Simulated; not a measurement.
# Run report: CH3ClO2SW, molecular dynamics (part 1 of 2)

- system: CH3ClO2SW, SMILES C[O][W](=[O])(=[S])[Cl]
- method: RKS r2SCAN-d3bj/def2-SVP

The geometry comes from this level: PBE0-D4/def2-TZVP.

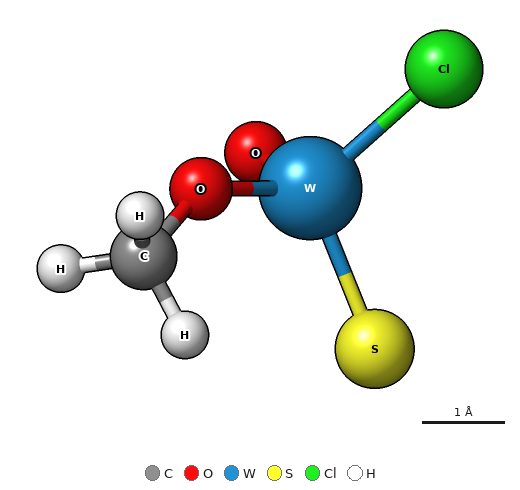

**Figure 1.** The input geometry (ball-and-stick view, seen at a tilt). Sticks mark near contacts.

Input
```yaml
crystal:
  periodic: [false, false, false]
  atoms:
    - {symbol: C, position_ang: [0.320390, -1.261156, 0.963785]}
    - {symbol: O, position_ang: [-0.447189, -0.220316, 0.403501]}
    - {symbol: W, position_ang: [-0.431316, 1.099310, -0.874692]}
    - {symbol: O, position_ang: [-1.648807, 0.775187, -2.010454]}
    - {symbol: S, position_ang: [1.452294, 1.050210, -1.867178]}
    - {symbol: Cl, position_ang: [-0.775744, 3.139535, 0.045890]}
    - {symbol: H, position_ang: [-0.103695, -2.219853, 0.659500]}
    - {symbol: H, position_ang: [1.357522, -1.188658, 0.628648]}
    - {symbol: H, position_ang: [0.276545, -1.174260, 2.050990]}
basis:
  gaussian: {orbitals: def2-SVP}
hamiltonian: {xc: {name: r2SCAN}, dispersion: d3bj}
md: {timestep: 1 fs, n_steps: 50, ensemble: nvt_langevin, temperature: 1000, initial_velocities: maxwell_boltzmann, friction: 0.01, seed: 244}
```

Run on 4 threads of Arm Neoverse V2, 23 GiB of memory available, shared host.

Launched with:
```bash
dft run in.yaml --threads 4 --pin off --events-out ev --progress --plain --max-ram 11315MiB
```

Log
```
Warning: the engine holds no damping parameters fitted to this dispersion correction and functional, so the run takes those fitted to r2scan beside the three-body term, which d3bj leaves out (hamiltonian.dispersion, under Limitations)
Functional definition: r2SCAN
  name "r2SCAN"
  cite "Furness, Kaplan, Ning, Perdew & Sun, J. Phys. Chem. Lett. 11, 8208 (2020) doi:10.1021/acs.jpclett.0c02405"
  cite "Furness, Kaplan, Ning, Perdew & Sun, J. Phys. Chem. Lett. 11, 9248 (2020) doi:10.1021/acs.jpclett.0c03077"
  parent r2scan
  parameter k0 = 0.174
  parameter k1 = 0.065
  parameter a1 = 4.9479
  exchange = r2scan_x(k0 = k0, k1 = k1, a1 = a1)
  correlation = r2scan_c
1325 factors; their error is unknown
mean field evaluation 1: about -30342.7543 eV, gradient 7.9e1 eV
mean field evaluation 2: about -30101.9477 eV, gradient 2.9e2 eV
mean field evaluation 4: about -30352.4511 eV, gradient 2.9e1 eV
mean field evaluation 8: about -30354.9830 eV, gradient 1.5e0 eV
mean field evaluation 16: about -30354.9169 eV, gradient 3.6e-3 eV
mean field -30354.91691031 eV, -1115.5226211521 hartree, gradient 1.9e-5 eV, S^2 0.000000; 0 other end points of the search recorded, 0 dependent functions left out
the calculation of the forces begins
reference -30354.91693085 eV, -1115.5226219071 hartree; 36, 36 occupied and 89, 89 virtual orbitals, 1325 factors
md step     0: t =     0.00 fs  T =   888.9 K  F+E_penalty+E_count = -30354.99609438 eV  E_kin = 1.034080 eV  (35 SCF iters)
these checks for a lower state are left out or cut short: starts, cluster_reference, orbital_swaps, neighbouring_geometries, increment
1325 factors; their error is unknown
mean field -30354.75612423 eV, -1115.5167123729 hartree, gradient 1.3e-5 eV, S^2 0.000000; 0 other end points of the search recorded, 0 dependent functions left out
the calculation of the forces begins
reference -30354.75614475 eV, -1115.5167131268 hartree; 36, 36 occupied and 89, 89 virtual orbitals, 1325 factors
md step     1: t =     1.00 fs  T =   793.9 K  F+E_penalty+E_count = -30354.83549922 eV  E_kin = 0.923624 eV  (37 SCF iters, 11 dispersion substeps)
[... from here on the SCF iterations and repeated set-up lines of each step are left out, up to the last step ...]
md step     2: t =     2.00 fs  T =   613.7 K  F+E_penalty+E_count = -30354.59043864 eV  E_kin = 0.713999 eV  (35 SCF iters, 11 dispersion substeps)
md step     3: t =     3.00 fs  T =   540.2 K  F+E_penalty+E_count = -30354.55653217 eV  E_kin = 0.628476 eV  (35 SCF iters, 11 dispersion substeps)
md step     4: t =     4.00 fs  T =   593.4 K  F+E_penalty+E_count = -30354.64768638 eV  E_kin = 0.690335 eV  (35 SCF iters, 11 dispersion substeps)
md step     5: t =     5.00 fs  T =   554.0 K  F+E_penalty+E_count = -30354.60210510 eV  E_kin = 0.644524 eV  (36 SCF iters, 11 dispersion substeps)
md step     6: t =     6.00 fs  T =   431.3 K  F+E_penalty+E_count = -30354.43663399 eV  E_kin = 0.501783 eV  (36 SCF iters, 11 dispersion substeps)
md step     7: t =     7.00 fs  T =   310.9 K  F+E_penalty+E_count = -30354.30828016 eV  E_kin = 0.361729 eV  (36 SCF iters, 11 dispersion substeps)
md step     8: t =     8.00 fs  T =   315.5 K  F+E_penalty+E_count = -30354.31775891 eV  E_kin = 0.367049 eV  (37 SCF iters, 11 dispersion substeps)
md step     9: t =     9.00 fs  T =   426.7 K  F+E_penalty+E_count = -30354.47106178 eV  E_kin = 0.496434 eV  (36 SCF iters, 11 dispersion substeps)
md step    10: t =    10.00 fs  T =   636.2 K  F+E_penalty+E_count = -30354.67984669 eV  E_kin = 0.740084 eV  (36 SCF iters, 11 dispersion substeps)
md step    11: t =    11.00 fs  T =   715.5 K  F+E_penalty+E_count = -30354.78438550 eV  E_kin = 0.832335 eV  (35 SCF iters, 11 dispersion substeps)
md step    12: t =    12.00 fs  T =   600.8 K  F+E_penalty+E_count = -30354.67149776 eV  E_kin = 0.698966 eV  (36 SCF iters, 11 dispersion substeps)
md step    13: t =    13.00 fs  T =   524.8 K  F+E_penalty+E_count = -30354.55460759 eV  E_kin = 0.610500 eV  (35 SCF iters, 11 dispersion substeps)
md step    14: t =    14.00 fs  T =   527.3 K  F+E_penalty+E_count = -30354.64232873 eV  E_kin = 0.613388 eV  (36 SCF iters, 11 dispersion substeps)
md step    15: t =    15.00 fs  T =   619.7 K  F+E_penalty+E_count = -30354.68785712 eV  E_kin = 0.720868 eV  (35 SCF iters, 11 dispersion substeps)
md step    16: t =    16.00 fs  T =   596.2 K  F+E_penalty+E_count = -30354.60216333 eV  E_kin = 0.693589 eV  (36 SCF iters, 11 dispersion substeps)
md step    17: t =    17.00 fs  T =   490.9 K  F+E_penalty+E_count = -30354.45137605 eV  E_kin = 0.571110 eV  (36 SCF iters, 11 dispersion substeps)
md step    18: t =    18.00 fs  T =   366.3 K  F+E_penalty+E_count = -30354.35206820 eV  E_kin = 0.426121 eV  (37 SCF iters, 11 dispersion substeps)
md step    19: t =    19.00 fs  T =   422.4 K  F+E_penalty+E_count = -30354.37335341 eV  E_kin = 0.491358 eV  (36 SCF iters, 11 dispersion substeps)
md step    20: t =    20.00 fs  T =   529.5 K  F+E_penalty+E_count = -30354.47652928 eV  E_kin = 0.615956 eV  (37 SCF iters, 11 dispersion substeps)
md step    21: t =    21.00 fs  T =   668.3 K  F+E_penalty+E_count = -30354.62399052 eV  E_kin = 0.777425 eV  (36 SCF iters, 11 dispersion substeps)
md step    22: t =    22.00 fs  T =   772.5 K  F+E_penalty+E_count = -30354.71246605 eV  E_kin = 0.898634 eV  (37 SCF iters, 11 dispersion substeps)
md step    23: t =    23.00 fs  T =   649.1 K  F+E_penalty+E_count = -30354.65579353 eV  E_kin = 0.755157 eV  (36 SCF iters, 11 dispersion substeps)
md step    24: t =    24.00 fs  T =   616.7 K  F+E_penalty+E_count = -30354.59134722 eV  E_kin = 0.717471 eV  (37 SCF iters, 11 dispersion substeps)
md step    25: t =    25.00 fs  T =   737.0 K  F+E_penalty+E_count = -30354.66116440 eV  E_kin = 0.857380 eV  (35 SCF iters, 11 dispersion substeps)
md step    26: t =    26.00 fs  T =   782.2 K  F+E_penalty+E_count = -30354.69842364 eV  E_kin = 0.909961 eV  (36 SCF iters, 11 dispersion substeps)
md step    27: t =    27.00 fs  T =   730.9 K  F+E_penalty+E_count = -30354.60008256 eV  E_kin = 0.850252 eV  (37 SCF iters, 11 dispersion substeps)
md step    28: t =    28.00 fs  T =   632.3 K  F+E_penalty+E_count = -30354.46513508 eV  E_kin = 0.735561 eV  (38 SCF iters, 11 dispersion substeps)
md step    29: t =    29.00 fs  T =   591.7 K  F+E_penalty+E_count = -30354.36702321 eV  E_kin = 0.688299 eV  (38 SCF iters, 11 dispersion substeps)
md step    30: t =    30.00 fs  T =   550.2 K  F+E_penalty+E_count = -30354.34034908 eV  E_kin = 0.640122 eV  (38 SCF iters, 11 dispersion substeps)
md step    31: t =    31.00 fs  T =   552.8 K  F+E_penalty+E_count = -30354.38939515 eV  E_kin = 0.643051 eV  (37 SCF iters, 11 dispersion substeps)
md step    32: t =    32.00 fs  T =   745.4 K  F+E_penalty+E_count = -30354.46980196 eV  E_kin = 0.867196 eV  (38 SCF iters, 11 dispersion substeps)
md step    33: t =    33.00 fs  T =   711.6 K  F+E_penalty+E_count = -30354.45564838 eV  E_kin = 0.827838 eV  (37 SCF iters, 13 dispersion substeps)
md step    34: t =    34.00 fs  T =   544.2 K  F+E_penalty+E_count = -30354.30130962 eV  E_kin = 0.633046 eV  (37 SCF iters, 13 dispersion substeps)
md step    35: t =    35.00 fs  T =   516.7 K  F+E_penalty+E_count = -30354.25272631 eV  E_kin = 0.601069 eV  (36 SCF iters, 13 dispersion substeps)
md step    36: t =    36.00 fs  T =   608.2 K  F+E_penalty+E_count = -30354.35027662 eV  E_kin = 0.707542 eV  (36 SCF iters, 13 dispersion substeps)
md step    37: t =    37.00 fs  T =   618.2 K  F+E_penalty+E_count = -30354.35010637 eV  E_kin = 0.719229 eV  (36 SCF iters, 13 dispersion substeps)
md step    38: t =    38.00 fs  T =   550.7 K  F+E_penalty+E_count = -30354.24098121 eV  E_kin = 0.640685 eV  (37 SCF iters, 13 dispersion substeps)
md step    39: t =    39.00 fs  T =   492.7 K  F+E_penalty+E_count = -30354.14298780 eV  E_kin = 0.573206 eV  (36 SCF iters, 13 dispersion substeps)
md step    40: t =    40.00 fs  T =   490.2 K  F+E_penalty+E_count = -30354.10753886 eV  E_kin = 0.570218 eV  (38 SCF iters, 13 dispersion substeps)
md step    41: t =    41.00 fs  T =   535.8 K  F+E_penalty+E_count = -30354.12516070 eV  E_kin = 0.623262 eV  (37 SCF iters, 13 dispersion substeps)
md step    42: t =    42.00 fs  T =   598.9 K  F+E_penalty+E_count = -30354.18339616 eV  E_kin = 0.696701 eV  (37 SCF iters, 13 dispersion substeps)
md step    43: t =    43.00 fs  T =   575.2 K  F+E_penalty+E_count = -30354.21658237 eV  E_kin = 0.669127 eV  (38 SCF iters, 13 dispersion substeps)
md step    44: t =    44.00 fs  T =   494.5 K  F+E_penalty+E_count = -30354.18772493 eV  E_kin = 0.575304 eV  (38 SCF iters, 13 dispersion substeps)
md step    45: t =    45.00 fs  T =   509.3 K  F+E_penalty+E_count = -30354.18123630 eV  E_kin = 0.592459 eV  (37 SCF iters, 13 dispersion substeps)
md step    46: t =    46.00 fs  T =   564.4 K  F+E_penalty+E_count = -30354.27200589 eV  E_kin = 0.656583 eV  (38 SCF iters, 13 dispersion substeps)
md step    47: t =    47.00 fs  T =   635.0 K  F+E_penalty+E_count = -30354.32789588 eV  E_kin = 0.738734 eV  (36 SCF iters, 13 dispersion substeps)
md step    48: t =    48.00 fs  T =   563.3 K  F+E_penalty+E_count = -30354.25395045 eV  E_kin = 0.655267 eV  (36 SCF iters, 13 dispersion substeps)
md step    49: t =    49.00 fs  T =   524.6 K  F+E_penalty+E_count = -30354.15615874 eV  E_kin = 0.610320 eV  (37 SCF iters, 13 dispersion substeps)
these checks for a lower state are left out or cut short: starts, cluster_reference, orbital_swaps, neighbouring_geometries, increment
1325 factors; their error is unknown
mean field evaluation 416: about -30354.0652 eV, gradient 6.0e-4 eV
mean field -30354.06519320 eV, -1115.4913211259 hartree, gradient 1.4e-5 eV, S^2 0.000000; 0 other end points of the search recorded, 0 dependent functions left out
the calculation of the forces begins
reference -30354.06521360 eV, -1115.4913218755 hartree; 36, 36 occupied and 89, 89 virtual orbitals, 1325 factors
1325 factors; their error is unknown
mean field -30354.06519320 eV, -1115.4913211259 hartree, gradient 1.4e-5 eV, S^2 0.000000; 1 other end points of the search recorded, 0 dependent functions left out
the calculation of the forces begins
reference -30354.06521360 eV, -1115.4913218755 hartree; 36, 36 occupied and 89, 89 virtual orbitals, 1325 factors
md step    50: t =    50.00 fs  T =   495.4 K  F+E_penalty+E_count = -30354.14313358 eV  E_kin = 0.576324 eV  (36 SCF iters, 13 dispersion substeps)
```

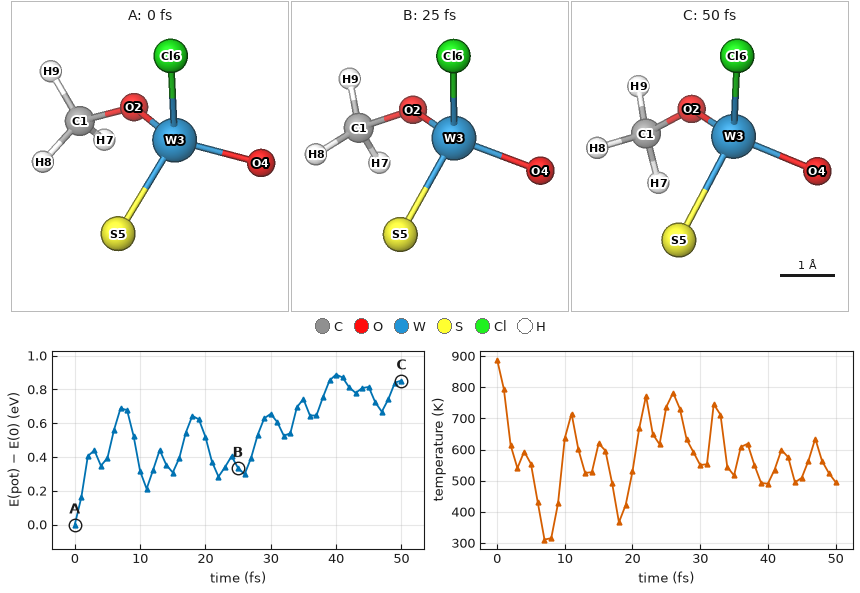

**Figure 2.** Frames of the molecular dynamics (ball-and-stick, seen at a tilt) above the curves, on which the letters mark them. The trajectory kept here has 51 frames over 50 fs. The temperature starts at 889 K, ranges from 311 to 889 K and averages 590 K over the second half. The potential energy ends 0.853 eV above its first value. After an unweighted best fit of the last frame on the first, the root-mean-square displacement is 0.37 Å, and H7 has moved furthest (0.60 Å).

```
Total energy: -30354.14315398 eV, -1115.4941861317 hartree
Atom 0 at     0.265865    -1.424464     0.879696 Å, force     0.348881    -1.232075     3.736752 eV/Å
Atom 1 at    -0.455317    -0.363269     0.495192 Å, force    -1.869425     3.347359    -2.410372 eV/Å
Atom 2 at    -0.421632     1.061815    -0.782924 Å, force     2.153128    -0.964419    -2.016239 eV/Å
Atom 3 at    -1.405359     0.618266    -2.122173 Å, force    -0.027945     0.390384     1.309877 eV/Å
Atom 4 at     1.589642     0.922475    -1.821052 Å, force    -2.318957     0.376362     1.848825 eV/Å
Atom 5 at    -0.864377     3.287798    -0.130507 Å, force     0.166721    -1.158016    -0.195229 eV/Å
Atom 6 at     0.463970    -2.175653     0.157746 Å, force    -0.579009    -1.219744    -1.371810 eV/Å
Atom 7 at     1.270429    -1.045806     1.069861 Å, force     0.605852    -0.179345     0.958722 eV/Å
Atom 8 at    -0.283863    -1.877946     1.844352 Å, force     1.520754     0.639495    -1.860526 eV/Å
Dipole moment:     0.038738    -0.408438     0.602997 e Å
```

Trajectory as extended XYZ (Å, eV, eV/Å), 22 of the 51 frames kept, from step=0 to step=50
```
9
Properties=species:S:1:pos:R:3:forces:R:3 step=0 time_fs=0.0 energy=-30354.99609 temperature=888.9
C     0.3204   -1.2612    0.9638   -0.1255   0.0775  -0.0370
O    -0.4472   -0.2203    0.4035   -0.0141  -0.2748   0.2425
W    -0.4313    1.0993   -0.8747    0.0738   0.3455   0.3820
O    -1.6488    0.7752   -2.0105   -0.5811  -0.1988  -0.6168
S     1.4523    1.0502   -1.8672    0.4947  -0.0560  -0.2836
Cl   -0.7757    3.1395    0.0459   -0.0586   0.3884   0.1540
H    -0.1037   -2.2199    0.6595   -0.1073  -0.2964  -0.0686
H     1.3575   -1.1887    0.6286    0.3205   0.0081  -0.0869
H     0.2765   -1.1743    2.0510   -0.0023   0.0066   0.3144
9
Properties=species:S:1:pos:R:3:forces:R:3 step=2 time_fs=2.0 energy=-30354.59044 temperature=613.7
C     0.3294   -1.2650    0.9800   -1.7458  -0.7260  -5.5726
O    -0.4536   -0.2203    0.4004   -0.0427  -0.3183   0.6341
W    -0.4305    1.1002   -0.8726    0.2998   0.4581   1.2301
O    -1.6213    0.7683   -2.0110   -1.3335  -0.3866  -1.2926
S     1.4392    1.0503   -1.8557    1.0519  -0.0720  -0.5390
Cl   -0.7807    3.1423    0.0320   -0.0924   0.5099   0.2007
H    -0.0837   -2.2128    0.5803   -0.0807   0.0386   0.3729
H     1.2831   -1.2006    0.5392    1.9992   0.2269   0.0050
H     0.2364   -1.2376    1.9660   -0.0557   0.2694   4.9611
9
Properties=species:S:1:pos:R:3:forces:R:3 step=5 time_fs=5.0 energy=-30354.60211 temperature=554.0
C     0.3362   -1.2693    0.9764   -1.0563  -0.6860  -1.4711
O    -0.4596   -0.2207    0.3937    0.1097  -0.7678   1.3419
W    -0.4277    1.1008   -0.8668   -0.0512   0.7362   1.6556
O    -1.5909    0.7621   -2.0194   -1.7909  -0.5073  -1.6806
S     1.4203    1.0485   -1.8399    1.8742  -0.0998  -0.8873
Cl   -0.7850    3.1474    0.0121   -0.1240   0.6437   0.2635
H    -0.0465   -2.1999    0.4994   -0.2561   0.0124   0.6505
H     1.2995   -1.2023    0.4418    0.6298   0.2643   1.2559
H     0.1952   -1.3347    2.0987    0.6649   0.4043  -1.1284
9
Properties=species:S:1:pos:R:3:forces:R:3 step=7 time_fs=7.0 energy=-30354.30828 temperature=310.9
C     0.3358   -1.2702    0.9649   -0.1354  -0.4359   0.1344
O    -0.4629   -0.2214    0.3903    0.2321  -1.0072   1.6065
W    -0.4254    1.1014   -0.8634   -0.6654   0.8163   1.5357
O    -1.5744    0.7563   -2.0325   -1.6996  -0.4670  -1.5346
S     1.4089    1.0444   -1.8307    2.3954  -0.1077  -1.0898
Cl   -0.7871    3.1513    0.0020   -0.1326   0.6917   0.2849
H    -0.0288   -2.1861    0.4737   -0.3879  -0.3225   0.5438
H     1.3431   -1.1892    0.4290   -0.4184   0.2074   1.7290
H     0.1857   -1.3748    2.1866    0.8118   0.6251  -3.2100
```

Cost: the run behind this (9 atoms in its input) needed 2.9 min of wall time on 4 threads of Arm Neoverse V2. The machine was shared, so the time is rough. The program was a development build.
